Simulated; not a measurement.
# ZnCdSe2: band edges against volume, part 3 of 4

Wanted: the band edges of ZnCdSe2 over a range of volumes. The cell was relaxed beforehand at this level; its volume lies 5.9 % under that of the starting entry.

DFT PBEsol, scalar-relativistic, plane waves, PAW.

So far, gap on the ground-state mesh (eV): step 2 (tight relaxation) 0.629; step 5 (effective masses, V/V0 1.06) 0.505; step 8 (curvature at the band edges, V/V0 1.03) 0.566.

**10. Band mesh and path, V/V0 0.97**

input.yaml reads:

```yaml
crystal:
  lattice:
    - [2.0421461457, 1.1790336269, 6.7525889447]
    - [-2.0421461457, 1.1790336269, 6.7525889447]
    - [0.0, -2.3580672539, 6.7525889447]
  atoms:
    - { symbol: Zn, position: [0.5008123689, 0.5008123689, 0.5008123689] }
    - { symbol: Cd, position: [0.9977267001, 0.9977267001, 0.9977267001] }
    - { symbol: Se, position: [0.8696570317, 0.8696570317, 0.8696570317] }
    - { symbol: Se, position: [0.3818038992, 0.3818038992, 0.3818038992] }
kpoints:
  mp_grid: { grid: [12, 12, 12] }
  band_path:
    path:
      - [[0.0, 0.0, 0.0], [-0.5, -0.5, -0.5], [-0.5, -0.1869912, -0.8130088]]
      - [[-0.1869912, 0.1869912, -0.5], [0.0, 0.0, -0.5], [0.0, 0.0, 0.0], [0.0, 0.3434956, -0.3434956]]
      - [[-0.3434956, 0.0, -0.6565044], [-0.5, 0.0, -0.5], [0.0, 0.0, 0.0]]
    npoints: 8
hamiltonian:
  xc: pbesol
scf:
  occupations: { method: gaussian, width: 0.01 }
  n_extra_bands: 10
output:
  eigenvalues: true
  boltztrap: { nscf_kmesh: [12, 12, 12] }
checkpoint:
  read: start.run
  write: ck
  compress: false
  write_wavefunctions: false
  write_every: 100000
```

Started as:

```console
dft run input.yaml --threads 4 --pin off --max-ram 8192MiB --backend cpu --events-out ev --progress --plain --runs-dir out
```

Numbers of over 12 decimals in the logs are rounded to 6 here.

Output:

```text
[...]
Crystal: 4 atoms, lattice volume = 97.552 Å³
Basis set: ecut = 420 eV, 1901 PW (Γ), FFT grids on a1−a3, a2−a3, a3
Bands: 42, of which v1, the nominal top of the filled ones, is band 32 counted from 1 (31 counted from 0)
Symmetry: 6 space group operations
[...]
k-points: 189 of 1728 (time reversal used)
[...]
--- Band table (eV; the first three rows and the last of 189) ---
  k-point 0: bands = [... 28 lower, 6.6877, 7.5258, 7.7468, 7.7468, 8.4406, 10.1928, 13.3196, 13.3422, ... 6 higher]
  k-point 1: bands = [... 28 lower, 6.6142, 7.0904, 7.4977, 7.6400, 9.0847, 10.5495, 13.1294, 13.4712, ... 6 higher]
  k-point 2: bands = [... 28 lower, 6.1780, 6.4255, 7.2813, 7.3675, 9.9171, 11.2136, 12.7879, 13.3632, ... 6 higher]
  k-point 188: bands = [... 28 lower, 6.8862, 6.8862, 7.4704, 7.4704, 9.7573, 10.5872, 12.9762, 13.6507, ... 6 higher]
[key lines of the parts left out:]
SCF converged after 3 iterations
Free energy (F): -22315.750562 eV
Fermi energy:    8.093769 eV
```

The job ended after 21 s (4 threads of Intel Xeon Platinum 8559C (Emerald Rapids), shared host; peak memory 0.87 GiB).

The electronic bands at the labelled points (eV, zero at the Fermi level of the run; v1 is the highest filled band, c1 the lowest empty one):

| point | v4 | v3 | v2 | v1 | c1 | c2 | c3 | c4 |
| --- | --- | --- | --- | --- | --- | --- | --- | --- |
| Γ | -1.41 | -0.57 | -0.35 | -0.35 | 0.35 | 2.10 | 5.23 | 5.25 |
| T | -1.21 | -1.21 | -0.62 | -0.62 | 1.66 | 2.49 | 4.88 | 5.56 |
| H2 | -3.48 | -3.08 | -2.14 | -2.03 | 3.29 | 3.48 | 5.00 | 5.50 |
| jump to H0 | -3.48 | -3.08 | -2.14 | -2.03 | 3.29 | 3.48 | 5.00 | 5.50 |
| L | -2.94 | -2.81 | -2.31 | -1.67 | 2.81 | 3.64 | 4.56 | 5.10 |
| Γ | -1.41 | -0.57 | -0.35 | -0.35 | 0.35 | 2.10 | 5.23 | 5.25 |
| S0 | -3.59 | -3.03 | -2.23 | -2.01 | 3.17 | 4.03 | 4.66 | 5.48 |
| jump to S2 | -3.59 | -3.03 | -2.23 | -2.01 | 3.17 | 4.03 | 4.66 | 5.48 |
| F | -2.67 | -2.63 | -1.38 | -1.19 | 1.86 | 2.39 | 3.07 | 5.86 |
| Γ | -1.41 | -0.57 | -0.35 | -0.35 | 0.35 | 2.10 | 5.23 | 5.25 |

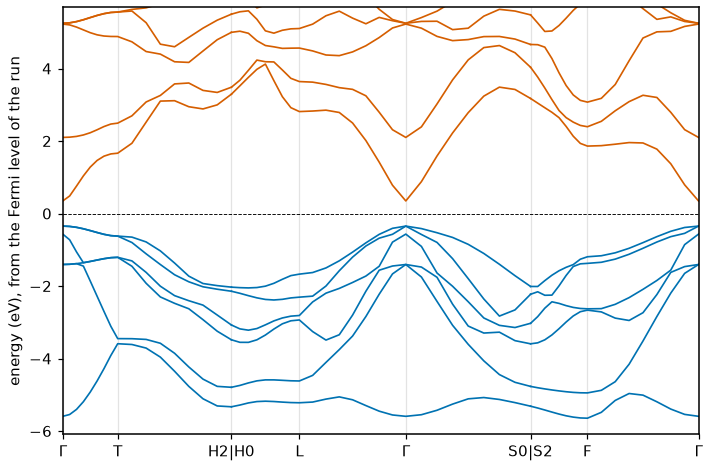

Electronic bands along the path; lines of filled and empty bands in two colours.

On this path the gap is direct, 0.69 eV, with the valence top at Γ and the conduction bottom at Γ.

**11. Curvature at the band edges, V/V0 0.97**

input.yaml, the sections that differ from step 10:

```yaml
kpoints:
  mp_grid: { grid: [12, 12, 12] }
output:
  eigenvalues: true
  eigenstates:
    kpoints:
      - [0.0, 0.0, 0.0]
      - [0.002600141, -0.002600141, 0.0]
      - [0.001501192, 0.001501192, -0.003002384]
      - [0.008597663, 0.008597663, 0.008597663]
      - [0.002900081, -0.000777074, -0.002123006]
      - [0.000777074, -0.002900081, 0.002123006]
      - [0.007918043, 0.004240889, 0.006079466]
      - [-0.004240889, -0.007918043, -0.006079466]
      [... 98 more points cut here ...]
# crystal, hamiltonian, scf, checkpoint: as in step 10
```

Output:

```text
[...]
Crystal: 4 atoms, lattice volume = 97.552 Å³
Basis set: ecut = 420 eV, 1901 PW (Γ), FFT grids on a1−a3, a2−a3, a3
Bands: 42, of which v1, the nominal top of the filled ones, is band 32 counted from 1 (31 counted from 0)
Symmetry: 6 space group operations
[...]
k-points: 189 of 1728 (time reversal used)
[...]
--- Band table (eV; the first three rows and the last of 189) ---
  k-point 0: bands = [... 28 lower, 6.6877, 7.5258, 7.7468, 7.7468, 8.4406, 10.1928, 13.3196, 13.3422, ... 6 higher]
  k-point 1: bands = [... 28 lower, 6.6142, 7.0904, 7.4977, 7.6400, 9.0847, 10.5495, 13.1294, 13.4712, ... 6 higher]
  k-point 2: bands = [... 28 lower, 6.1780, 6.4255, 7.2813, 7.3675, 9.9171, 11.2136, 12.7879, 13.3632, ... 6 higher]
  k-point 188: bands = [... 28 lower, 6.8862, 6.8862, 7.4704, 7.4704, 9.7573, 10.5872, 12.9762, 13.6507, ... 6 higher]
[key lines of the parts left out:]
SCF converged after 3 iterations
Free energy (F): -22315.750562 eV
Fermi energy:    8.093769 eV
```

Run time: 16 s. Hardware: 4 threads; peak memory 0.87 GiB.

Principal masses from central differences at 0.008 and 0.03 1/Å; none where several bands meet, where no mass tensor could be fitted or where the gap at the point is too small for a parabola. Band extrema:

| band | point | k1 | k2 | k3 | valleys in the zone | degeneracy | E - E_VBM (eV) | direct gap there (eV) | m1 (m_e) | m2 (m_e) | m3 (m_e) | DOS mass of one valley (m_e) | conductivity mass (m_e) | non-parabolicity (1/eV) |
| --- | --- | --- | --- | --- | --- | --- | --- | --- | --- | --- | --- | --- | --- | --- |
| conduction | Γ | 0 | 0 | 0 | 1 | 1 | 0.6938 | 0.6938 | 0.0688 | 0.0688 | 0.0796 | 0.0722 | 0.0721 | 1.3 |
| valence | Γ | 0 | 0 | 0 | 1 | 2 | 0 | 0.6938 | - | - | - | - | - | - |

At V/V0 = 0.97 the gap is 0.69 eV, from Γ to Γ, against 0.57 eV (Γ to Γ) at 1.03.

**12. Another volume, V/V0 0.94**

The next volume of the series.

The cell differs from the one that the last finished run ended in (a 7.152 → 7.068 Å, b 7.152 → 7.068 Å, c 7.152 → 7.068 Å).

input.yaml reads:

```yaml
crystal:
  lattice:
    - [2.0225059211, 1.167694338, 6.6714535618]
    - [-2.0225059211, 1.167694338, 6.6714535618]
    - [0.0, -2.335388676, 6.6714535617]
  atoms:
    - { symbol: Zn, position: [0.5005948249, 0.5005948249, 0.5005948249] }
    - { symbol: Cd, position: [0.9981002981, 0.9981002981, 0.9981002981] }
    - { symbol: Se, position: [0.8697771916, 0.8697771916, 0.8697771916] }
    - { symbol: Se, position: [0.3815276853, 0.3815276853, 0.3815276853] }
kpoints:
  mp_grid: { grid: [12, 12, 12] }
hamiltonian:
  xc: pbesol
scf:
  occupations: { method: gaussian, width: 0.02 }
output:
  forces: true
  stress: true
  eigenvalues: true
relax:
  adjacent_minimum: "off"
  f_tol: 0.001
  max_steps: 60
  cell: { stress_tol: 0.02, fix: [volume] }
```

Output:

```text
[...]
Crystal: 4 atoms, lattice volume = 94.535 Å³
Basis set: ecut = 420 eV, 1853 PW (Γ), FFT grids on a1−a3, a2−a3, a3, exchange–correlation on 60×60×96 points (8 copies of the dense FFT grid, shifted against one another)
Bands: 39, of which v1, the nominal top of the filled ones, is band 32 counted from 1 (31 counted from 0)
Symmetry: 6 space group operations
[...]
--- Relaxed structure (5 steps of the walk, 5 accepted, 1 SCFs on fresh bases) ---
[...]
cell:  # Å, volume = 94.5346 Å³
    - [2.018957, 1.165645, 6.694929]
    - [-2.018957, 1.165645, 6.694929]
    - [0, -2.331291, 6.694929]
  atoms:
    - { symbol: Zn, position: [0.501027, 0.501027, 0.501027] }
    - { symbol: Cd, position: [0.997317, 0.997317, 0.997317] }
    - { symbol: Se, position: [0.869540, 0.869540, 0.869540] }
    - { symbol: Se, position: [0.382116, 0.382116, 0.382116] }
[key lines of the parts left out:]
SCF converged after 7 iterations
Free energy (F): -22315.695707 eV
Fermi energy:    8.615740 eV
P = ⅓ Tr σ = 4.0335 GPa (40.335 kbar)
```

The job ended after 68 s (4 threads; peak memory 0.91 GiB).

Relaxation path:

| step | energy less that of the first step (eV) | largest force component (eV/Å) | pressure (GPa) | volume (Å³) |
| --- | --- | --- | --- | --- |
| 1 | 0.0000 | 0.0929 | 4.14 | 94.53 |
| 2 | -0.0018 | 0.0224 | 4.05 | 94.53 |
| 3 | -0.0019 | 0.0030 | 4.03 | 94.53 |
| 4 | -0.0019 | 0.0012 | 4.03 | 94.53 |
| 5 | -0.0019 | 0.0002 | 4.03 | 94.53 |
| 6* | -0.0019 | 0.0003 | 4.03 | 94.53 |

Relaxation steps marked * repeat the geometry before them on a plane-wave basis chosen anew for their cell, so energy and pressure can jump there.

Forces are held to the 6 operations that the run works with; a distortion that breaks them can't arise in this run.

| conventional cell, symmetrised | before | after | change |
| --- | --- | --- | --- |
| a (Å) | 4.045 | 4.038 | -0.2 % |
| b (Å) | 4.045 | 4.038 | -0.2 % |
| c (Å) | 20.014 | 20.085 | +0.4 % |
| volume (Å³/atom) | 23.63 | 23.63 | +0.0 % |

The atoms that moved most (Å, as changes of fractional coordinates times the final cell):

| atom | dx | dy | dz | length |
| --- | --- | --- | --- | --- |
| Cd2 | 0.000 | 0.000 | -0.016 | 0.016 |
| Se4 | 0.000 | 0.000 | 0.012 | 0.012 |
| Zn1 | 0.000 | 0.000 | 0.009 | 0.009 |

Final coordinates:

```xyz
4
Lattice="2.0190 1.1656 6.6949 -2.0190 1.1656 6.6949 0.0000 -2.3313 6.6949" Properties=species:S:1:pos:R:3 pbc="T T T"
Zn    0.0000    0.0000   10.0630
Cd    0.0000    0.0000   20.0309
Se    0.0000    0.0000   17.4645
Se    0.0000    0.0000    7.6747
```

The relaxation ends with a largest force component of 2.6e-4 eV/Å.

**13. Band mesh and path, V/V0 0.94**

input.yaml reads:

```yaml
crystal:
  lattice:
    - [2.0189569534, 1.1656453404, 6.6949286368]
    - [-2.0189569534, 1.1656453404, 6.6949286368]
    - [0.0, -2.3312906812, 6.6949286367]
  atoms:
    - { symbol: Zn, position: [0.5010270584, 0.5010270584, 0.5010270584] }
    - { symbol: Cd, position: [0.9973170827, 0.9973170827, 0.9973170827] }
    - { symbol: Se, position: [0.8695395554, 0.8695395554, 0.8695395554] }
    - { symbol: Se, position: [0.3821163034, 0.3821163034, 0.3821163034] }
kpoints:
  mp_grid: { grid: [12, 12, 12] }
  band_path:
    path:
      - [[0.0, 0.0, 0.0], [-0.5, -0.5, -0.5], [-0.5, -0.18687589, -0.81312411]]
      - [[-0.18687589, 0.18687589, -0.5], [0.0, 0.0, -0.5], [0.0, 0.0, 0.0], [0.0, 0.34343795, -0.34343795]]
      - [[-0.34343795, 0.0, -0.65656205], [-0.5, 0.0, -0.5], [0.0, 0.0, 0.0]]
    npoints: 8
hamiltonian:
  xc: pbesol
scf:
  occupations: { method: gaussian, width: 0.01 }
  n_extra_bands: 10
output:
  eigenvalues: true
  boltztrap: { nscf_kmesh: [12, 12, 12] }
checkpoint:
  read: start.run
  write: ck
  compress: false
  write_wavefunctions: false
  write_every: 100000
```

Output:

```text
[...]
Crystal: 4 atoms, lattice volume = 94.535 Å³
Basis set: ecut = 420 eV, 1865 PW (Γ), FFT grids on a1−a3, a2−a3, a3
Bands: 42, of which v1, the nominal top of the filled ones, is band 32 counted from 1 (31 counted from 0)
Symmetry: 6 space group operations
[...]
k-points: 189 of 1728 (time reversal used)
[...]
--- Band table (eV; the first three rows and the last of 189) ---
  k-point 0: bands = [... 28 lower, 7.1066, 7.9820, 8.2350, 8.2350, 8.9961, 10.7305, 13.7668, 13.8013, ... 6 higher]
  k-point 1: bands = [... 28 lower, 7.0282, 7.5737, 7.9578, 8.1225, 9.6336, 11.0946, 13.5843, 13.9301, ... 6 higher]
  k-point 2: bands = [... 28 lower, 6.6347, 6.8271, 7.7329, 7.8364, 10.4691, 11.7592, 13.2515, 13.8357, ... 6 higher]
  k-point 188: bands = [... 28 lower, 7.3102, 7.3102, 7.9479, 7.9479, 10.2865, 11.1592, 13.4553, 14.1096, ... 6 higher]
[key lines of the parts left out:]
SCF converged after 3 iterations
Free energy (F): -22315.695743 eV
Fermi energy:    8.615609 eV
```

Wall time 20 s (4 threads); peak memory 0.86 GiB; 79 s of CPU time.

**14. Effective masses, V/V0 0.94**

input.yaml, the sections that differ from step 13:

```yaml
kpoints:
  mp_grid: { grid: [12, 12, 12] }
output:
  eigenvalues: true
  eigenstates:
    kpoints:
      - [0.0, 0.0, 0.0]
      - [0.002570616, -0.002570616, 0.0]
      - [0.001484146, 0.001484146, -0.002968291]
      - [0.008524248, 0.008524248, 0.008524248]
      - [0.002867149, -0.00076825, -0.002098899]
      - [0.00076825, -0.002867149, 0.002098899]
      - [0.007845253, 0.004209854, 0.006027553]
      - [-0.004209854, -0.007845253, -0.006027553]
      [... 98 more points cut here ...]
# crystal, hamiltonian, scf, checkpoint: as in step 13
```

Output:

```text
[...]
Crystal: 4 atoms, lattice volume = 94.535 Å³
Basis set: ecut = 420 eV, 1865 PW (Γ), FFT grids on a1−a3, a2−a3, a3
Bands: 42, of which v1, the nominal top of the filled ones, is band 32 counted from 1 (31 counted from 0)
Symmetry: 6 space group operations
[...]
k-points: 189 of 1728 (time reversal used)
[...]
--- Band table (eV; the first three rows and the last of 189) ---
  k-point 0: bands = [... 28 lower, 7.1066, 7.9820, 8.2350, 8.2350, 8.9961, 10.7305, 13.7668, 13.8013, ... 6 higher]
  k-point 1: bands = [... 28 lower, 7.0282, 7.5737, 7.9578, 8.1225, 9.6336, 11.0946, 13.5843, 13.9301, ... 6 higher]
  k-point 2: bands = [... 28 lower, 6.6347, 6.8271, 7.7329, 7.8364, 10.4691, 11.7592, 13.2515, 13.8357, ... 6 higher]
  k-point 188: bands = [... 28 lower, 7.3102, 7.3102, 7.9479, 7.9479, 10.2865, 11.1592, 13.4553, 14.1096, ... 6 higher]
[key lines of the parts left out:]
SCF converged after 3 iterations
Free energy (F): -22315.695743 eV
Fermi energy:    8.615609 eV
```

The job ended after 15 s (4 threads; peak memory 0.85 GiB; 59 s of CPU time).

Principal masses from central differences at 0.008 and 0.03 1/Å; none where several bands meet, where no mass tensor could be fitted or where the gap at the point is too small for a parabola. Band extrema:

| band | point | k1 | k2 | k3 | valleys in the zone | degeneracy | E - E_VBM (eV) | direct gap there (eV) | m1 (m_e) | m2 (m_e) | m3 (m_e) | DOS mass of one valley (m_e) | conductivity mass (m_e) | non-parabolicity (1/eV) |
| --- | --- | --- | --- | --- | --- | --- | --- | --- | --- | --- | --- | --- | --- | --- |
| conduction | Γ | 0 | 0 | 0 | 1 | 1 | 0.7611 | 0.7611 | 0.0742 | 0.0742 | 0.0852 | 0.0777 | 0.0775 | 1.2 |
| valence | Γ | 0 | 0 | 0 | 1 | 2 | 0 | 0.7611 | - | - | - | - | - | - |

At V/V0 = 0.94 the gap is 0.76 eV, from Γ to Γ, against 0.69 eV (Γ to Γ) at 0.97.

**15. Another volume, V/V0 0.9**

The next volume of the series.

The cell differs from the one that the last finished run ended in (a 7.089 → 6.967 Å, b 7.089 → 6.967 Å, c 7.089 → 6.967 Å).

input.yaml reads:

```yaml
crystal:
  lattice:
    - [1.9934010699, 1.1508906443, 6.5754480759]
    - [-1.9934010699, 1.1508906443, 6.5754480759]
    - [0.0, -2.3017812886, 6.5754480759]
  atoms:
    - { symbol: Zn, position: [0.5005948249, 0.5005948249, 0.5005948249] }
    - { symbol: Cd, position: [0.9981002981, 0.9981002981, 0.9981002981] }
    - { symbol: Se, position: [0.8697771916, 0.8697771916, 0.8697771916] }
    - { symbol: Se, position: [0.3815276853, 0.3815276853, 0.3815276853] }
kpoints:
  mp_grid: { grid: [12, 12, 12] }
hamiltonian:
  xc: pbesol
scf:
  occupations: { method: gaussian, width: 0.02 }
output:
  forces: true
  stress: true
  eigenvalues: true
relax:
  adjacent_minimum: "off"
  f_tol: 0.001
  max_steps: 60
  cell: { stress_tol: 0.02, fix: [volume] }
```

Output:

```text
[...]
Crystal: 4 atoms, lattice volume = 90.512 Å³
Basis set: ecut = 420 eV, 1779 PW (Γ), FFT grids on a1−a3, a2−a3, a3, exchange–correlation on 54×54×96 points (8 copies of the dense FFT grid, shifted against one another)
Bands: 39, of which v1, the nominal top of the filled ones, is band 32 counted from 1 (31 counted from 0)
Symmetry: 6 space group operations
[...]
--- Relaxed structure (6 steps of the walk, 6 accepted, 1 SCFs on fresh bases) ---
[...]
cell:  # Å, volume = 90.5118 Å³
    - [1.986644, 1.146990, 6.620251]
    - [-1.986644, 1.146990, 6.620251]
    - [0, -2.293979, 6.620251]
  atoms:
    - { symbol: Zn, position: [0.501275, 0.501275, 0.501275] }
    - { symbol: Cd, position: [0.996702, 0.996702, 0.996702] }
    - { symbol: Se, position: [0.869414, 0.869414, 0.869414] }
    - { symbol: Se, position: [0.382609, 0.382609, 0.382609] }
[key lines of the parts left out:]
SCF converged after 7 iterations
Free energy (F): -22315.551621 eV
Fermi energy:    9.368214 eV
P = ⅓ Tr σ = 7.5758 GPa (75.758 kbar)
```

It took 79 s on 4 threads; peak memory 0.89 GiB.

The relaxation ends with a largest force component of 2.0e-5 eV/Å.

**16. Band mesh and path, V/V0 0.9**

input.yaml reads:

```yaml
crystal:
  lattice:
    - [1.9866444533, 1.1469897099, 6.6202505883]
    - [-1.9866444533, 1.1469897099, 6.6202505883]
    - [0.0, -2.2939794198, 6.6202505883]
  atoms:
    - { symbol: Zn, position: [0.5012753616, 0.5012753616, 0.5012753616] }
    - { symbol: Cd, position: [0.9967022107, 0.9967022107, 0.9967022107] }
    - { symbol: Se, position: [0.8694138933, 0.8694138933, 0.8694138933] }
    - { symbol: Se, position: [0.3826085342, 0.3826085342, 0.3826085342] }
kpoints:
  mp_grid: { grid: [12, 12, 12] }
  band_path:
    path:
      - [[0.0, 0.0, 0.0], [-0.5, -0.5, -0.5], [-0.5, -0.18667813, -0.81332187]]
      - [[-0.18667813, 0.18667813, -0.5], [0.0, 0.0, -0.5], [0.0, 0.0, 0.0], [0.0, 0.34333907, -0.34333907]]
      - [[-0.34333907, 0.0, -0.65666093], [-0.5, 0.0, -0.5], [0.0, 0.0, 0.0]]
    npoints: 8
hamiltonian:
  xc: pbesol
scf:
  occupations: { method: gaussian, width: 0.01 }
  n_extra_bands: 10
output:
  eigenvalues: true
  boltztrap: { nscf_kmesh: [12, 12, 12] }
checkpoint:
  read: start.run
  write: ck
  compress: false
  write_wavefunctions: false
  write_every: 100000
```

Output:

```text
[...]
Crystal: 4 atoms, lattice volume = 90.512 Å³
Basis set: ecut = 420 eV, 1775 PW (Γ), FFT grids on a1−a3, a2−a3, a3
Bands: 42, of which v1, the nominal top of the filled ones, is band 32 counted from 1 (31 counted from 0)
Symmetry: 6 space group operations
[...]
k-points: 189 of 1728 (time reversal used)
[...]
--- Band table (eV; the first three rows and the last of 189) ---
  k-point 0: bands = [... 28 lower, 7.7157, 8.6362, 8.9413, 8.9413, 9.7948, 11.5077, 14.4032, 14.4640, ... 6 higher]
  k-point 1: bands = [... 28 lower, 7.6300, 8.2695, 8.6199, 8.8206, 10.4225, 11.8812, 14.2391, 14.5870, ... 6 higher]
  k-point 2: bands = [... 28 lower, 7.2946, 7.4105, 8.3826, 8.5152, 11.2575, 12.5388, 13.9223, 14.5189, ... 6 higher]
  k-point 188: bands = [... 28 lower, 7.9276, 7.9276, 8.6377, 8.6377, 11.0539, 11.9815, 14.1402, 14.7712, ... 6 higher]
[key lines of the parts left out:]
SCF converged after 3 iterations
Free energy (F): -22315.551654 eV
Fermi energy:    9.368098 eV
```

Wall time 21 s (4 threads); peak memory 0.81 GiB.

Electronic bands along the path, in eV, zero at the Fermi level of the run; v1 is the highest filled band, c1 the lowest empty one:

| point | v4 | v3 | v2 | v1 | c1 | c2 | c3 | c4 |
| --- | --- | --- | --- | --- | --- | --- | --- | --- |
| Γ | -1.65 | -0.73 | -0.43 | -0.43 | 0.43 | 2.14 | 5.04 | 5.10 |
| T | -1.44 | -1.44 | -0.73 | -0.73 | 1.69 | 2.61 | 4.77 | 5.40 |
| H2 | -3.99 | -3.47 | -2.49 | -2.38 | 3.12 | 3.32 | 5.05 | 5.58 |
| jump to H0 | -3.99 | -3.47 | -2.49 | -2.38 | 3.12 | 3.32 | 5.05 | 5.58 |
| L | -3.38 | -3.21 | -2.70 | -1.89 | 2.63 | 3.60 | 4.55 | 5.08 |
| Γ | -1.65 | -0.73 | -0.43 | -0.43 | 0.43 | 2.14 | 5.04 | 5.10 |
| S0 | -4.12 | -3.42 | -2.59 | -2.35 | 2.97 | 4.07 | 4.46 | 5.60 |
| jump to S2 | -4.12 | -3.42 | -2.59 | -2.35 | 2.97 | 4.07 | 4.46 | 5.60 |
| F | -3.08 | -3.04 | -1.64 | -1.38 | 1.77 | 2.11 | 2.94 | 5.71 |
| Γ | -1.65 | -0.73 | -0.43 | -0.43 | 0.43 | 2.14 | 5.04 | 5.10 |

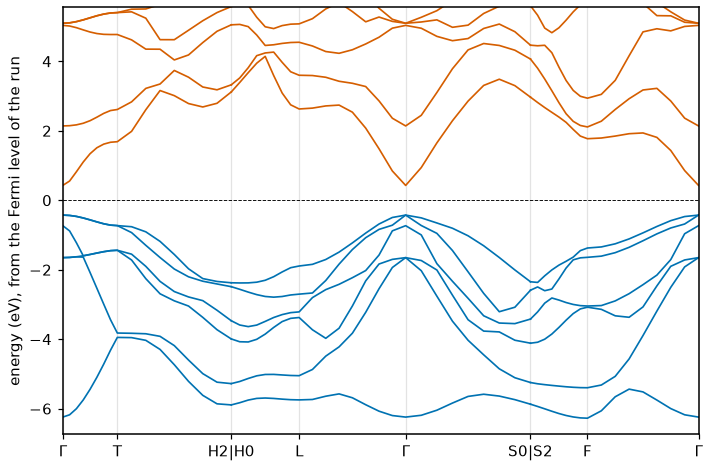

Electronic bands along the path; lines of filled and empty bands in two colours.

The path shows a direct gap of 0.85 eV (valence top at Γ, conduction bottom at Γ).

(Part 3 of 4 ends here.)

[Launcher and loader lines and one remark on files are left out of these logs.]

[Logs are printed without paths, hosts, clocks, repeated set-up lines and the standing remarks that a program may print on its own settings, such as how far it seeks lower states.]

[Hosts, paths, dates, database ids (printed as entryN), source tags and the programs' standing remarks are cut or masked in the printed files.]
